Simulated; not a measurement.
# Magnetic state of EuGa4 from several starts, part 2 of 2

Wanted: the moments of EuGa4 and the energy of each order that was tried.

Plane-wave spin-polarised DFT; first run at LDA with U = 6 eV on Eu f; each input names its own settings.

So far, largest site moment (μB): step 2 (order 1, typed as ferro +) 6.95; step 3 (start 2: antiferro q=(0,0,1/2) +−) 6.95.

The database entry behind the starting cell differs from later determinations by our own check (about 0.5 % long), so it need not match the best structure at ambient conditions.

In doubt: couplings from runs with rigid moments are approximate, which bears on exchange couplings and what follows from them.

**4. Order 3, typed as antiferro q=(1/2,1/2,1/2) +− (continued)**

Level of this step: LDA with U = 6 eV on Eu f; plane-wave spin-polarised DFT, collinear, default PAW files, self-consistent single point.

Site moment by atom:

| atom | site moment (μB) |
| --- | --- |
| Eu1 | 6.96 |
| Eu2 | -6.96 |
| Ga3 | 0.00 |
| Ga4 | 0.00 |
| Ga5 | 0.00 |
| Ga6 | 0.00 |
| Ga7 | 0.00 |
| Ga8 | 0.00 |
| Ga9 | 0.00 |
| Ga10 | 0.00 |

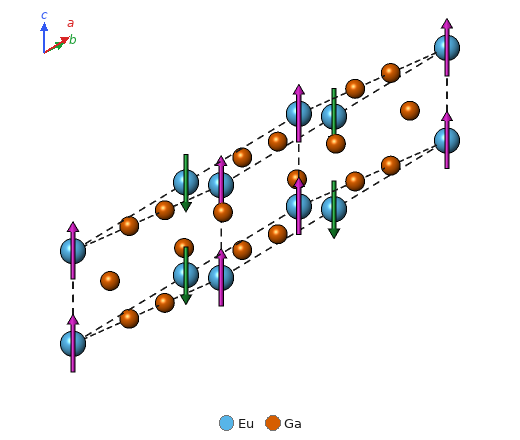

Site moment as arrows, the longest 6.96 μB. Up and down stand for the sign. Arrows give size and sign along the axis of quantisation, drawn up and down the page. The two directions have two colours. Some periodic images of atoms are drawn too.

The run ends antiferromagnetic, with moments up to 6.96 μB, 0.575 meV an atom below the first run in free energy.

**5. Run 4 (antiferro q=(0,1/2,0) +−)**

This order needs a doubled cell of 10 atoms.

This run holds the same structure in another cell (a 12.409 → 6.205 Å, b 10.720 → 12.409 Å, c 4.420 → 6.205 Å, α 90.0 → 138.3°, β 69.1 → 138.3°, γ 30.2 → 60.5°).

Input file input.yaml:

```yaml
crystal:
  lattice:
    - [-2.21, 2.21, 5.36]
    - [4.42, -4.42, 10.72]
    - [2.21, 2.21, -5.36]
  atoms:
    - { symbol: Eu, position: [0.0, 0.0, 0.0], spin: 7.0 }
    - { symbol: Eu, position: [0.0, 0.5, 0.0], spin: -7.0 }
    - { symbol: Ga, position: [0.75, 0.125, 0.5] }
    - { symbol: Ga, position: [0.75, 0.625, 0.5] }
    - { symbol: Ga, position: [0.25, 0.375, 0.5] }
    - { symbol: Ga, position: [0.25, 0.875, 0.5] }
    - { symbol: Ga, position: [0.38, 0.19, 0.0] }
    - { symbol: Ga, position: [0.38, 0.69, 0.0] }
    - { symbol: Ga, position: [0.62, 0.31, 0.0] }
    - { symbol: Ga, position: [0.62, 0.81, 0.0] }
magnetization:
  spin_polarized: true
kpoints:
  mp_grid: { grid: [12, 6, 12] }
hamiltonian:
  xc: lda
  hubbard:
    sites: [{ species: Eu, l: f, u_eff: 6.0 }]
    projectors: ortho-atomic
scf:
  occupations: { method: fermi_dirac, width: 0.15 }
checkpoint:
  write: ground.run
  compress: false
  write_wavefunctions: false
  write_every: 100000
```

The run is started by

```sh
$ dft run input.yaml --threads 4 --pin off --max-ram 8192MiB --backend cpu --events-out ev --progress --plain --runs-dir out
```

Numbers of over 12 decimals in the logs are rounded to 6 here.

Output:

```text
band count auto-derived: 94 (N_el = 138.0; filled up to band 69; 92 by the electrons, moments and atoms)
Engine: dft, aarch64-unknown-linux-gnu
Pseudopotentials: kind: paw
Pseudopotential: Eu, paw, valence charge 17, recommended cutoff 420 eV (normal), Eu.paw
Pseudopotential: Ga, paw, valence charge 13, recommended cutoff 420 eV (normal), Ga.paw
Functional definition: SPW92
  exchange = slater_x
  correlation = pw_c
Crystal: 10 atoms, lattice volume = 209.430 Å³
Basis set: ecut = 420 eV, 4117 PW (Γ)
[...]
SCF iter   7: F=—  HF=-46791.157147 eV  |F-HF|=—  |Δ(HF+E_count)|=   2.66e-3  Δρ=2.40e-4 (↑2.40e-4 ↓2.39e-4)  dr2=4.61e-4  dr2_m=3.64e-5  M=-0.000 μB ∫|m|=14.291 μB  β_m=0.92  ethr=1.99e-6  ⟨swp⟩=2.0  Hψ=77419  notcnv=0
SCF iter   8: F=—  HF=-46791.157236 eV  |F-HF|=—  |Δ(HF+E_count)|=   8.91e-5  Δρ=7.08e-5 (↑7.08e-5 ↓6.86e-5)  dr2=3.38e-5  dr2_m=2.38e-6  M=0.000 μB ∫|m|=14.292 μB  β_m=0.96  ethr=3.34e-7  ⟨swp⟩=2.0  Hψ=79057  notcnv=0
Initial density: handed on by an earlier stage of this run
```

Run time: 6.5 min. Hardware: 4 threads of Arm Neoverse V1, shared host; peak memory 6.6 GiB.

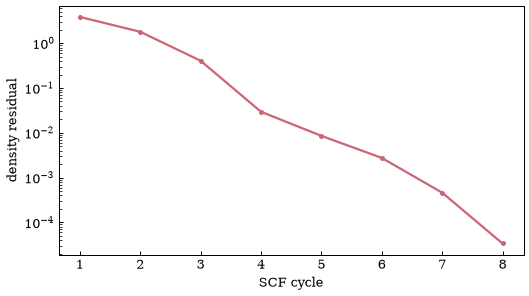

Residual by cycle in this run.

The run was cut off at its time limit.

After 8 cycles the residual stands at 3.4e-5.

**6. Ranking**

Lowest of the starts tried; no proof of the ground state. Ranking, by row:

| typed order | final state | order kept | energy over the lowest (meV an atom) | energy (meV a magnetic atom) | largest moment (μB) | net moment (μB a cell) | atoms |
| --- | --- | --- | --- | --- | --- | --- | --- |
| antiferro q=(1/2,1/2,1/2) +- | antiferromagnetic | yes | 0 | 0 | 6.956 | 0 | 10 |
| ferro + | ferromagnetic | yes | 0.575 | 2.875 | 6.946 | 7.029 | 5 |
| antiferro q=(0,0,1/2) +- | antiferromagnetic | yes | 0.613 | 3.064 | 6.95 | 0 | 10 |

**7. Check by the couplings**

Couplings from a run on the lowest state (rigid moments), for some of the shells:

| pair | distance (Å) | mean J (meV) | range within the shell (meV) |
| --- | --- | --- | --- |
| Eu–Eu | 4.42 | 0.182 | 0 |
| Eu–Eu | 6.20 | 0.0049 | 0 |
| Eu–Eu | 6.25 | 0.0280 | 0 |
| Eu–Eu | 8.81 | -0.0369 | 0 |
| Eu–Eu | 8.84 | 0.00103 | 0 |
| Eu–Eu | 9.88 | 0.00728 | 0 |
| Eu–Eu | 10.72 | 0.0225 | 0 |

With E = −Σ J e·e over ordered pairs, summed pair by pair out to 10.80 Å, the orders cost (meV a magnetic atom):

| typed order | self-consistent | from the couplings |
| --- | --- | --- |
| antiferro q=(1/2,1/2,1/2) +- | 0.0 | 0.0 |
| ferro + | 2.9 | 2.1 |
| antiferro q=(0,0,1/2) +- | 3.1 | 2.6 |

**8. Results**

```
lowest state found                : antiferromagnetic (typed antiferro q=(1/2,1/2,1/2) +−)
largest site moment in that state : 6.96 μB
net moment a cell in that state   : 0 μB
next state                        : ferromagnetic, 2.88 meV a magnetic atom higher
```

Of the runs that finished, the antiferromagnetic state from the start «antiferro q=(1/2,1/2,1/2) +−» lies lowest, with moments up to 6.96 μB, 2.9 meV a magnetic atom below the next, a ferromagnetic state. The moments on Eu change by no more than 1 % between the orders, so they keep their size. The couplings rank the orders as the self-consistent runs do; the largest miss is 0.774 meV, on an order at 2.88 meV. Not in the ranking, since the run did not finish: «antiferro q=(0,1/2,0) +−».

To bear in mind: Only free energies at a smearing of 0.15 eV are compared; with states at the Fermi level the differences shift at zero width. Only the starts of this study were tried; further patterns, canted and longer-period orders are not in the ranking. Computed site moments are spin alone, and a bulk measurement is set against the net moment of the parallel state; measured ones hold the orbital part as well. The cell is a database entry; whether it is the phase that this substance takes at low temperature was not checked, so the results belong to this structure alone. The 4f shell is half filled, so it carries no orbital moment to first order.

Computed beside measured:

| quantity | measured | LDA with U = 6 eV on Eu f |
| --- | --- | --- |
| moment (net of the parallel state, a Eu) (μB) | 7 | 7.03 (+0.4 %) |

Measured values from arxiv:2208.06407 (2022).

Verdict: The moment is off by +0.4 %. No cell relaxation is part of this session.

[Logs and program files are shortened in this print: banners, set-up blocks, solver, clock and traceback lines can be left out without a mark of their own.]

[Logs are printed without paths, hosts, clocks, repeated set-up lines and the standing remarks that a program may print on its own settings, such as how far it seeks lower states.]

[Hosts, paths, dates, database ids (printed as entryN), source tags and the programs' standing remarks are cut or masked in the printed files.]

[Where a cell is said to come from a database of computed structures, the database is the Materials Project.]
